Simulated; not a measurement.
## KI (Pm-3m): from the cell to its phonons

Aim: the vibrations of KI (Pm-3m), their spectra, and whether the structure is stable.

Program: an electronic-structure code. Level of theory: DFT LDA, scalar-relativistic, plane waves, PAW; PAW set soft_1. Results are calculated unless marked as measured.

**1. The starting structure**

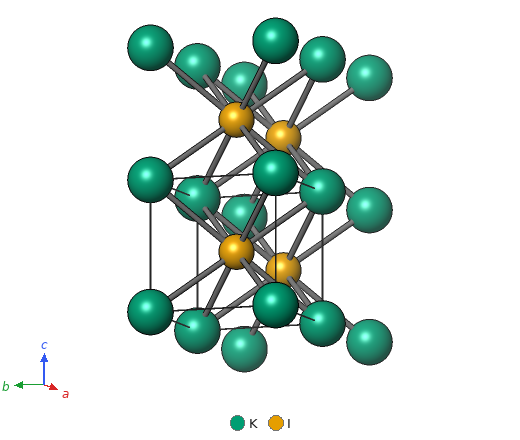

The cell as given, from a free direction (potassium teal, iodine orange). 2×1×2 cells are drawn. Some periodic images of atoms are drawn too.

**2. Bringing the structure to rest**

Harmonic phonons are second derivatives at a point where the forces vanish, and they are wanted at zero stress, so atoms and cell are relaxed first.

input.yaml

```yaml
crystal:
  lattice:
    - [4.29119666, 0.0, 0.0]
    - [0.0, 4.29119666, 0.0]
    - [0.0, 0.0, 4.29119666]
  atoms:
    - { symbol: K, position: [0.0, 0.0, 0.0] }
    - { symbol: I, position: [0.5, 0.5, 0.5] }
kpoints:
  mp_grid: { grid: [6, 6, 6] }
hamiltonian:
  xc: lda
  pseudopotentials: { kind: paw, paw: { folder: soft_1 }, xc_functional: pbe }
scf:
  occupations: { method: gaussian, width: 0.02 }
output:
  forces: true
  stress: true
  eigenvalues: true
  write_density: true
  write_potential: true
  elf: true
  volumetric_format: npy
relax:
  adjacent_minimum: "off"
  f_tol: 0.005
  max_steps: 80
  cell: { stress_tol: 0.05 }
```

Started as:

```bash
$ dft run input.yaml --threads 4 --pin off --max-ram 10240MiB --backend cpu --events-out ev --progress --plain --runs-dir out
```

Numbers of over 12 decimals in the logs are rounded to 6 here.

Log:

```text
Engine: dft, aarch64-unknown-linux-gnu
Pseudopotentials: kind: paw
Pseudopotential: K, paw, valence charge 9, recommended cutoff 420 eV (normal), soft_1/K.paw
Pseudopotential: I, paw, valence charge 17, recommended cutoff 420 eV (normal), soft_1/I.paw
Functional definition: SPW92
  exchange = slater_x
  correlation = pw_c
Crystal: 2 atoms, lattice volume = 79.020 Å³
Basis set: ecut = 420 eV, 1551 PW (Γ)
Bands: 17, of which v1, the nominal top of the filled ones, is band 13 counted from 1 (12 counted from 0)
Symmetry: 48 space group operations
Space group: Pm-3m (ITA 221), of the structure as read, at distance tolerance 4.3e-5 Å
k-points: 20 of 216
Non-local potential: K, projectors of the file, l = 0: 3, l = 1: 2, l = 2: 2
Non-local potential: I, projectors of the file, l = 0: 2, l = 1: 2, l = 2: 2, l = 3: 1
PAW form: soft (Blöchl's): semilocal exchange-correlation on the pseudo side does not see the compensation charge
PAW frozen core: K, regenerated for the run's functional, and the local potential with it (the file was generated under x = pbe(κ = 0.804, μ = 0.219515), c = pbe(β = 0.066725))
PAW frozen core: I, regenerated for the run's functional, and the local potential with it (the file was generated under x = pbe(κ = 0.804, μ = 0.219515), c = pbe(β = 0.066725))
PAW one-centre angular grid: K, 110 points (default); XC on 64 Gauss nodes
PAW one-centre angular grid: I, 590 points (default); XC on 64 Gauss nodes
Initial density: superposition of atomic densities (chi_scale 0.1, normalization cell, long waves kept (reshape's long-wave potential 0.00 eV rms))
Initial wavefunctions: pseudopotential atomic-orbital guess
Functional: x = slater, c = lda
SCF iter   1: F=—  HF=-8856.356991 eV  |F-HF|=—  |Δ(HF+E_count)|=         —  Δρ=4.38e-2  dr2=3.12e0  ethr=3.10e-3  ⟨swp⟩=6.8  Hψ=1988  notcnv=0
preconditioner: auto → Resta (q_TF=auto, 2.267 Å⁻¹)  ε∞=3.2  [insulator: Δε(μ)=1.478 eV  Ē_g=7.950 eV  σ=0.020 eV  W_gap=1.00  n_scr=18 (ndim 8)  ℏωp=11.8 eV  f_vac=0.000  D(μ)=0.00/eV (n_scr^D=0)  ε∞_Penn≈3.2]
SCF iter   2: F=—  HF=-8855.222136 eV  |F-HF|=—  |Δ(HF+E_count)|=    1.13e0  Δρ=1.43e-2  dr2=4.04e-1  ethr=3.10e-3  ⟨swp⟩=3.6  Hψ=835  notcnv=0
SCF iter   3: F=—  HF=-8855.062430 eV  |F-HF|=—  |Δ(HF+E_count)|=   1.60e-1  Δρ=4.80e-3  dr2=2.61e-2  ethr=1.55e-3  ⟨swp⟩=3.8  Hψ=674  notcnv=0
SCF iter   4: F=—  HF=-8855.058734 eV  |F-HF|=—  |Δ(HF+E_count)|=   3.70e-3  Δρ=1.43e-3  dr2=2.66e-3  ethr=1.01e-4  ⟨swp⟩=4.5  Hψ=680  notcnv=0
SCF iter   5: F=—  HF=-8855.057969 eV  |F-HF|=—  |Δ(HF+E_count)|=   7.65e-4  Δρ=2.62e-4  dr2=5.54e-5  ethr=1.02e-5  ⟨swp⟩=2.1  Hψ=682  notcnv=0
SCF iter   6: F=—  HF=-8855.058016 eV  |F-HF|=—  |Δ(HF+E_count)|=   4.70e-5  Δρ=4.92e-5  dr2=2.14e-6  ethr=2.13e-7  ⟨swp⟩=2.0  Hψ=420  notcnv=0
SCF iter   7: F=-8855.058017 eV  HF=-8855.058017 eV  |F-HF|=5.15e-9  |Δ(HF+E_count)|=   1.74e-6  Δρ=5.52e-6  dr2=3.36e-8  ethr=3.85e-10  ⟨swp⟩=9.4  Hψ=2947  notcnv=0
SCF 1 converged in 7 iterations: F = -8855.058017 eV  dr2 = 3.36e-8
  greatest PAW one-centre occupation: 0.999 electrons in one spin orbital (limit 2), on the I atom at site 1 (counted from 0), in its partial waves of l = 2
relax step   1: F+E_penalty+E_count = -8855.05801748 eV  Δ(F+E_penalty+E_count) = +0.000e0 eV  max|allowed force component| = 6.574e-31 eV/Å  Δτ_max = 0.0000 Å  P = -1.709 GPa  Ω = 79.020 Å³  (7 SCF iters, dr2 threshold 1.00e-7 eV, accepted)
Crystal: 2 atoms, lattice volume = 75.488 Å³
Basis set: ecut = 420 eV, 1419 PW (Γ)
Initial density: handed on by an earlier stage of this run
Initial wavefunctions: those handed on with the density
iter 1 solved again at ethr=1.25e-5 eV; its pass at ethr=3.10e-3 eV (dr2=3.24e-3 eV) is discarded
SCF iter   1: F=—  HF=-8855.092255 eV  |F-HF|=—  |Δ(HF+E_count)|=         —  Δρ=1.30e-3  dr2=3.62e-3  ethr=1.25e-5  ⟨swp⟩=2.1  Hψ=2590  notcnv=0
preconditioner: auto → Resta (q_TF=auto, 2.284 Å⁻¹)  ε∞=2.4  [insulator: Δε(μ)=3.044 eV  Ē_g=13.553 eV  σ=0.020 eV  W_gap=1.00  n_scr=18 (ndim 8)  ℏωp=16.0 eV  f_vac=0.030  D(μ)=0.00/eV (n_scr^D=0)  ε∞_Penn≈2.4]
SCF iter   2: F=—  HF=-8855.090886 eV  |F-HF|=—  |Δ(HF+E_count)|=   1.37e-3  Δρ=5.31e-4  dr2=5.73e-4  ethr=1.25e-5  ⟨swp⟩=2.8  Hψ=526  notcnv=0
SCF iter   3: F=—  HF=-8855.090630 eV  |F-HF|=—  |Δ(HF+E_count)|=   2.56e-4  Δρ=1.85e-4  dr2=3.88e-5  ethr=2.20e-6  ⟨swp⟩=2.5  Hψ=602  notcnv=0
SCF iter   4: F=—  HF=-8855.090616 eV  |F-HF|=—  |Δ(HF+E_count)|=   1.33e-5  Δρ=5.64e-5  dr2=3.30e-6  ethr=1.49e-7  ⟨swp⟩=2.8  Hψ=570  notcnv=0
SCF iter   5: F=-8855.090615 eV  HF=-8855.090615 eV  |F-HF|=3.93e-8  |Δ(HF+E_count)|=   1.21e-6  Δρ=8.78e-6  dr2=4.45e-8  ethr=7.69e-10  ⟨swp⟩=9.4  Hψ=2733  notcnv=0
SCF 2 converged in 5 iterations: F = -8855.090615 eV  dr2 = 4.45e-8
relax step   2: F+E_penalty+E_count = -8855.09061512 eV  Δ(F+E_penalty+E_count) = -3.260e-2 eV  max|allowed force component| = 4.602e-31 eV/Å  Δτ_max = 0.0000 Å  P = -1.194 GPa  Ω = 75.488 Å³  energy of the carried Pulay correction = +3.158e-4 eV  (5 SCF iters, dr2 threshold 2.00e-7 eV, accepted)
Crystal: 2 atoms, lattice volume = 68.420 Å³
Basis set: ecut = 420 eV, 1357 PW (Γ)
iter 1 solved again at ethr=4.91e-5 eV; its pass at ethr=3.10e-3 eV (dr2=1.28e-2 eV) is discarded
SCF iter   1: F=—  HF=-8855.117214 eV  |F-HF|=—  |Δ(HF+E_count)|=         —  Δρ=2.74e-3  dr2=1.34e-2  ethr=4.91e-5  ⟨swp⟩=2.0  Hψ=2667  notcnv=0
preconditioner: auto → Resta (q_TF=auto, 2.322 Å⁻¹)  ε∞=2.5  [insulator: Δε(μ)=3.284 eV  Ē_g=13.729 eV  σ=0.020 eV  W_gap=1.00  n_scr=18 (ndim 8)  ℏωp=16.8 eV  f_vac=0.017  D(μ)=0.00/eV (n_scr^D=0)  ε∞_Penn≈2.5]
SCF iter   2: F=—  HF=-8855.112143 eV  |F-HF|=—  |Δ(HF+E_count)|=   5.07e-3  Δρ=1.14e-3  dr2=2.25e-3  ethr=4.91e-5  ⟨swp⟩=3.0  Hψ=524  notcnv=0
SCF iter   3: F=—  HF=-8855.111144 eV  |F-HF|=—  |Δ(HF+E_count)|=   9.99e-4  Δρ=3.74e-4  dr2=1.37e-4  ethr=8.65e-6  ⟨swp⟩=2.5  Hψ=525  notcnv=0
SCF iter   4: F=—  HF=-8855.111110 eV  |F-HF|=—  |Δ(HF+E_count)|=   3.41e-5  Δρ=8.48e-5  dr2=5.80e-6  ethr=5.26e-7  ⟨swp⟩=2.2  Hψ=423  notcnv=0
SCF iter   5: F=-8855.111109 eV  HF=-8855.111109 eV  |F-HF|=7.62e-8  |Δ(HF+E_count)|=   1.61e-6  Δρ=1.40e-5  dr2=9.98e-8  ethr=7.69e-10  ⟨swp⟩=9.9  Hψ=2795  notcnv=0
SCF 3 converged in 5 iterations: F = -8855.111109 eV  dr2 = 9.98e-8
relax step   3: F+E_penalty+E_count = -8855.11110886 eV  Δ(F+E_penalty+E_count) = -2.049e-2 eV  max|allowed force component| = 1.446e-30 eV/Å  Δτ_max = 0.0000 Å  P = +0.461 GPa  Ω = 68.420 Å³  energy of the carried Pulay correction = +9.936e-4 eV  (5 SCF iters, dr2 threshold 2.00e-7 eV, accepted)
[...]
relax step   4: F+E_penalty+E_count = -8855.11317624 eV  Δ(F+E_penalty+E_count) = -2.067e-3 eV  max|allowed force component| = 1.446e-30 eV/Å  Δτ_max = 0.0000 Å  P = -0.000 GPa  Ω = 70.001 Å³  energy of the carried Pulay correction = +8.364e-4 eV  (5 SCF iters, dr2 threshold 2.00e-7 eV, accepted)
Initial wavefunctions: pseudopotential atomic-orbital guess (no wavefunctions were taken with the density)
iter 1 solved again at ethr=7.33e-7 eV; its pass at ethr=3.10e-3 eV (dr2=1.90e-4 eV) is discarded
SCF iter   1: F=—  HF=-8855.112361 eV  |F-HF|=—  |Δ(HF+E_count)|=         —  Δρ=9.91e-5  dr2=1.17e-6  ethr=7.33e-7  ⟨swp⟩=3.2  Hψ=2979  notcnv=0
preconditioner: auto → Resta (q_TF=auto, 2.313 Å⁻¹)  ε∞=2.5  [insulator: Δε(μ)=3.322 eV  Ē_g=13.687 eV  σ=0.020 eV  W_gap=1.00  n_scr=18 (ndim 8)  ℏωp=16.6 eV  f_vac=0.021  D(μ)=0.00/eV (n_scr^D=0)  ε∞_Penn≈2.5]
SCF iter   2: F=—  HF=-8855.112363 eV  |F-HF|=—  |Δ(HF+E_count)|=   1.60e-6  Δρ=4.85e-5  dr2=2.47e-7  ethr=4.50e-9  ⟨swp⟩=2.1  Hψ=563  notcnv=0
SCF iter   3: F=—  HF=-8855.112363 eV  |F-HF|=—  |Δ(HF+E_count)|=   1.22e-7  Δρ=7.42e-6  dr2=5.33e-9  ethr=9.48e-10  ⟨swp⟩=2.6  Hψ=553  notcnv=0
SCF iter   4: F=—  HF=-8855.112363 eV  |F-HF|=—  |Δ(HF+E_count)|=   5.18e-9  Δρ=5.07e-7  dr2=1.41e-10  ethr=2.05e-11  ⟨swp⟩=2.0  Hψ=544  notcnv=0
SCF iter   5: F=-8855.112363 eV  HF=-8855.112363 eV  |F-HF|=3.64e-12  |Δ(HF+E_count)|=  2.18e-11  Δρ=7.99e-8  dr2=5.65e-12  ethr=1.00e-12  ⟨swp⟩=7.7  Hψ=1759  notcnv=0
SCF 5 converged in 5 iterations: F = -8855.112363 eV  dr2 = 5.65e-12
relax step   5: F+E_penalty+E_count = -8855.11236285 eV  Δ(F+E_penalty+E_count) = +8.134e-4 eV  max|allowed force component| = 3.155e-30 eV/Å  Δτ_max = 0.0000 Å  P = -0.002 GPa  Ω = 70.001 Å³  stress off target by 2.31e-3 GPa  SCF on the basis re-selected at this cell (its energy is not comparable with the rows above)  (5 SCF iters)
basis re-selected at this cell: Δ(F+E_penalty+E_count) = +8.134e-4 eV, ΔP = -0.002 GPa vs the last step (what re-selecting the basis moved, of the pressure what is left beyond the Pulay correction that the steps carried, after the strain that the cell walked since its last selection, with what the two solves' SCF thresholds leave and, on support functions, any second-order correction that the steps lacked; it is no m [...]
SCF converged after 5 iterations
Free energy (F): -8855.112363 eV
Harris-Foulkes:  -8855.112363 eV  (|F-HF|=3.64e-12)
Internal energy: -8855.112363 eV  (E = F + TS)
E sigma→0 (E₀):  -8855.112363 eV
Fermi energy:    6.555372 eV
--- Per-component energies (eV) ---
  E_band       = -471.523943
  E_kinetic    = 415.291833
  E_local      = -2684.487541  (includes V_loc(G=0)·N_el)
  E_nonlocal   = 138.053987
  E_hartree    = 1150.393652
  E_xc         = -241.229031
  E_vxc        = -276.015386  (∫ρ·V_xc dr)
  E_paw        = -5371.497151  (= ΣΔE_a)
  E_vpaw       = -365.151798  (= ΣTr[D̂ρ^β])
  E_aug_tail   = -0.002457  (compensation charges beyond the density's cutoff)
  E_ewald      = -2262.674346
  E_core_change = 1.038691  (= ΣΔE_core)
  E_smearing   = -0.000000  (= −TS)
  E_closure    = 0.000000  (closes the sum)
  Σ components = -8855.112363   (vs F -8855.112363, Δ=0.00e0)
--- Forces (eV/Å), atoms counted from 1 ---
  atom   1  K     -0.00000000    -0.00000000    -0.00000000
  atom   2  I      0.00000000     0.00000000    -0.00000000
  max |Σ_I F_I| component: 2.10e-30 eV/Å
--- Stress (GPa, compression-positive) ---
       -0.002313      -0.000000      -0.000000
       -0.000000      -0.002313       0.000000
       -0.000000       0.000000      -0.002313
  P = ⅓ Tr σ = -0.0023 GPa (-0.023 kbar)
--- Band table (eV; the first three rows and the last of 20) ---
  k-point 0: bands = [... 9 lower, -6.7256, 4.4543, 4.4543, 4.4543, 8.2161, 9.1789, 9.1789, 13.2543]
  k-point 1: bands = [... 9 lower, -6.5784, 3.6343, 4.4678, 4.4678, 8.8263, 9.3933, 10.0527, 13.1611]
  k-point 2: bands = [... 9 lower, -6.3186, 2.5132, 4.4938, 4.4938, 9.7925, 10.0129, 11.7099, 12.8071]
  k-point 19: bands = [... 9 lower, -6.0065, 2.8042, 2.8042, 2.8042, 10.3879, 10.3879, 10.3879, 13.9784]
--- Relaxed structure (4 steps of the walk, 4 accepted, 1 SCFs on fresh bases) ---
  F+E_penalty+E_count = -8855.11236285 eV   max|allowed force component| = 3.155e-30 eV/Å   (the final SCF, on the basis selected at the relaxed cell)
  cell:  # Å, volume = 70.0007 Å³
    - [4.121298, 0, 0]
    - [0, 4.121298, 0]
    - [0, 0, 4.121298]
  atoms:
    - { symbol: K, position: [0.0, 0, 0] }
    - { symbol: I, position: [0.500000, 0.500000, 0.500000] }
```

Run time: 2.9 s. Hardware: 4 threads of Arm Neoverse V1, shared host; peak memory 0.4 GiB; 9.7 s of CPU time.

Relaxation path:

```csv
step,energy less that of the first step (eV),largest force component (eV/Å),pressure (GPa),volume (Å³)
1,0.0000,0.0000,-1.71,79.02
2,-0.0326,0.0000,-1.19,75.49
3,-0.0531,0.0000,0.46,68.42
4,-0.0552,0.0000,0.00,70.00
5*,-0.0543,0.0000,0.00,70.00
```

Relaxation steps marked * repeat the geometry before them on a plane-wave basis chosen anew for their cell, so energy and pressure can jump there.

Forces are held to the 48 operations that the run works with; a distortion that breaks them can't arise in this run.

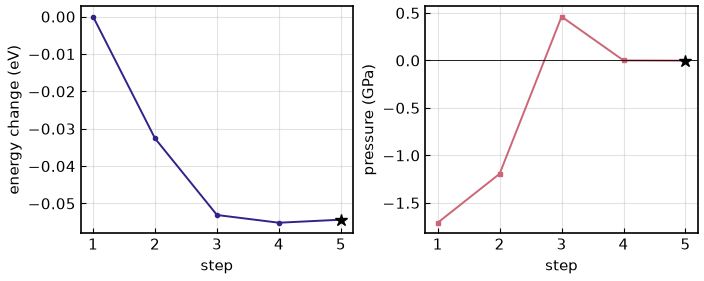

Energy and pressure along the relaxation. Stars mark steps on a basis chosen anew.

```csv
"conventional cell, symmetrised",before,after,change
a (Å),4.291,4.121,-4.0 %
b (Å),4.291,4.121,-4.0 %
c (Å),4.291,4.121,-4.0 %
volume (Å³/atom),39.51,35.00,-11.4 %
```

Final coordinates:

```xyz
2
Lattice="4.1213 0.0000 0.0000 0.0000 4.1213 0.0000 0.0000 0.0000 4.1213" Properties=species:S:1:pos:R:3 pbc="T T T"
K     0.0000    0.0000    0.0000
I     2.0606    2.0606    2.0606
```

This step gave:

* pressure: -0.002313 GPa
* gap on the k-mesh: 3.322 eV
* volume per atom: 35.00 Å³
* direct gap on mesh: 3.532 eV

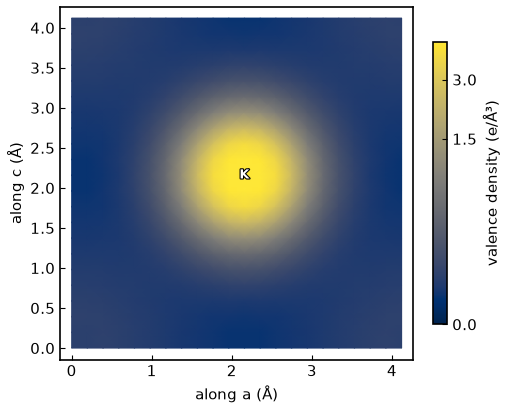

Valence density in the ac plane at fractional y = 0.000, with atoms of K within 0.2 Å of it. It is the smooth field of the valence electrons, not physical close to the nuclei. The map starts off the cell's origin, so that atoms lie inside it. The colour scale is stretched toward low values.

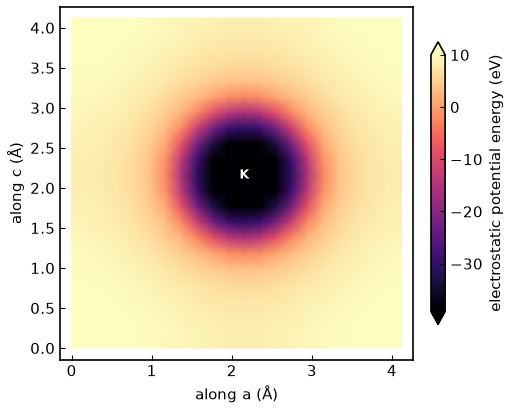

Electrostatic potential energy in the ac plane at fractional y = 0.000, with atoms of K within 0.2 Å of it. With pseudopotentials it is smooth inside the atoms' cores, unlike the true potential. The map starts off the cell's origin, so that atoms lie inside it.

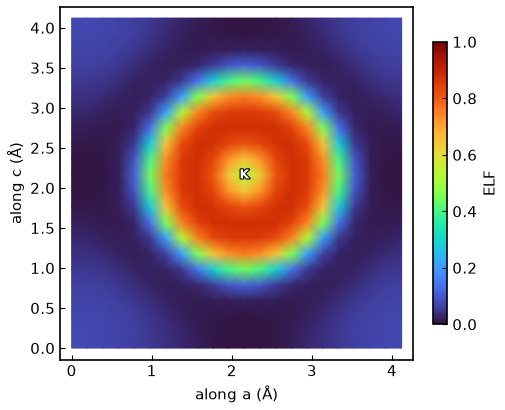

ELF in the ac plane at fractional y = 0.000, with atoms of K within 0.2 Å of it. It is the smooth field of the valence electrons, not physical close to the nuclei. The map starts off the cell's origin, so that atoms lie inside it.

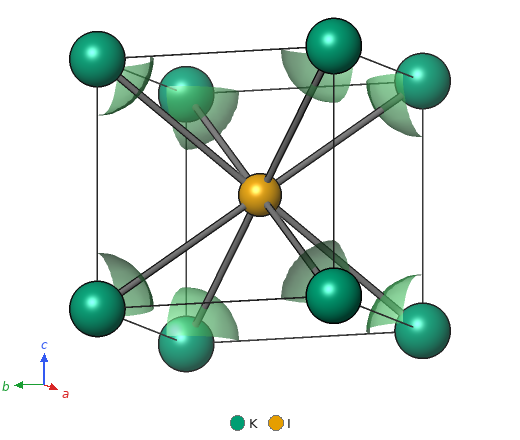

Surface of ELF = 0.8.

In this step the volume went from 39.51 to 35.00 Å³/atom.

**3. Bringing the structure to rest**

The relaxation is repeated from its end on the same settings, as a check that it has come to rest.

Changes to input.yaml since step 2:

```diff
@@ -2,5 +2,5 @@
   lattice:
-    - [4.29119666, 0.0, 0.0]
-    - [0.0, 4.29119666, 0.0]
-    - [0.0, 0.0, 4.29119666]
+    - [4.1212984288, 0.0, 0.0]
+    - [0.0, 4.1212984288, 0.0]
+    - [0.0, 0.0, 4.1212984288]
   atoms:
```

Log:

```text
[...]
Crystal: 2 atoms, lattice volume = 70.001 Å³
Basis set: ecut = 420 eV, 1357 PW (Γ)
Bands: 17, of which v1, the nominal top of the filled ones, is band 13 counted from 1 (12 counted from 0)
Symmetry: 48 space group operations
[...]
k-points: 20 of 216
[...]
k-point 19: bands = [... 9 lower, -6.0065, 2.8042, 2.8042, 2.8042, 10.3879, 10.3879, 10.3879, 13.9784]
--- Relaxed structure (1 steps of the walk, 1 accepted, 1 SCFs on fresh bases) ---
[...]
cell:  # Å, volume = 70.0007 Å³
    - [4.1212984288, 0.0, 0.0]
    - [0.0, 4.1212984288, 0.0]
    - [0.0, 0.0, 4.1212984288]
  atoms:
    - { symbol: K, position: [0.0, 0.0, 0.0] }
    - { symbol: I, position: [0.5, 0.5, 0.5] }
[key lines of the parts left out:]
SCF converged after 5 iterations
Free energy (F): -8855.112363 eV
Fermi energy:    6.555371 eV
P = ⅓ Tr σ = -0.0023 GPa (-0.023 kbar)
```

The job ended after 1.2 s (4 threads; peak memory 0.39 GiB).

Little changed from the start: no atom moved by 0.005 Å and no cell edge by 0.1 %.

Numbers from this step:

```
pressure : -0.002315 GPa
```

In this step the volume went from 35.00 to 35.00 Å³/atom.

[end of part 1 of 3]

[Logs are printed without paths, hosts, clocks, repeated set-up lines and the standing remarks that a program may print on its own settings, such as how far it seeks lower states.]

[Hosts, paths, dates, database ids (printed as entryN), source tags and the programs' standing remarks are cut or masked in the printed files.]
